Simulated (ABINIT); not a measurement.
**TlBr (Pm-3m): how ε∞ follows the gap**

The empty bands of TlBr (Pm-3m) are shifted up rigidly by Δ, and ε∞ is computed for each shift.

It takes space group Pm-3m (No. 221, cubic). The conventional cell has a = 3.980 Å, b = 3.980 Å, c = 3.980 Å, α = 90.00°, β = 90.00°, γ = 90.00°. Tl on site a has 8 Br at 3.45 Å as nearest neighbours. Br on site b is surrounded by 8 Tl at 3.45 Å.

Method: ABINIT 10.8.3, PBE, independent particles, k-mesh 8×8×8, Lorentzian half width 0.04 eV.

Launch of the response step: `optic optic.abi`. The series took 60 s in all, its band step included, on 4 threads of Intel(R) Xeon(R) Processor @ 2.70GHz (shared host).

```
Δ (eV)     ε∞
  0.00  6.617
  0.40  6.205
  0.80  5.858
  1.20  5.559
  1.60      ?
  2.00  5.069
```

With one effective transition at E₀ and fixed dipole strength, ε∞ − 1 = A/(E₀ + Δ), so 1/(ε∞ − 1) is linear in Δ.

Working, on the rows shown:

| x = Δ (eV) | y = 1/(ε∞ − 1) |
| --- | --- |
| 0 | 0.178031 |
| 0.4 | 0.192123 |
| 0.8 | 0.205846 |
| 1.2 | 0.219346 |
| 2 | 0.245761 |

Means: x̄ = 0.88, ȳ = 0.20822. Σ(x − x̄)(y − ȳ) = 0.08009, Σ(x − x̄)² = 2.368. Slope = 0.08009 / 2.368 = 0.03382; intercept = ȳ − slope · x̄ = 0.17846. Turned back into ε∞, the line misses the rows shown by at most 0.013.

Problem. Predict the last column of the withheld row from the fit.

Solution. At x = 1.6 the line gives y = 0.23257, that is 5.300. The run gave 5.299, so the interpolation is off by 0.00073, 0.0 % of the range in the table.

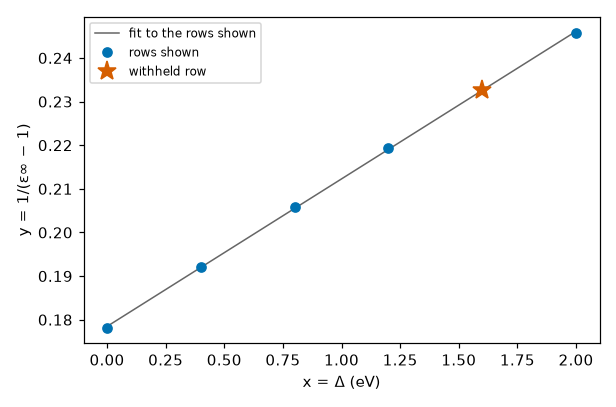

Refitted with all rows, the slope is 0.03383 and the intercept 0.17846. These give E₀ = intercept/slope = 5.3 eV, far above the least direct gap of 1.86 eV: most of the screening comes from transitions well over the edge. Over the first step ε∞ falls by 16 % per eV. Excitons are left out and so are local fields. The values come from a sum over the points of one k-mesh and carry its error, which grows as the direct gap shrinks. Spin-orbit coupling is left out.

[Logs are printed without paths, hosts, clocks, repeated set-up lines and the standing remarks that a program may print on its own settings, such as how far it seeks lower states.]
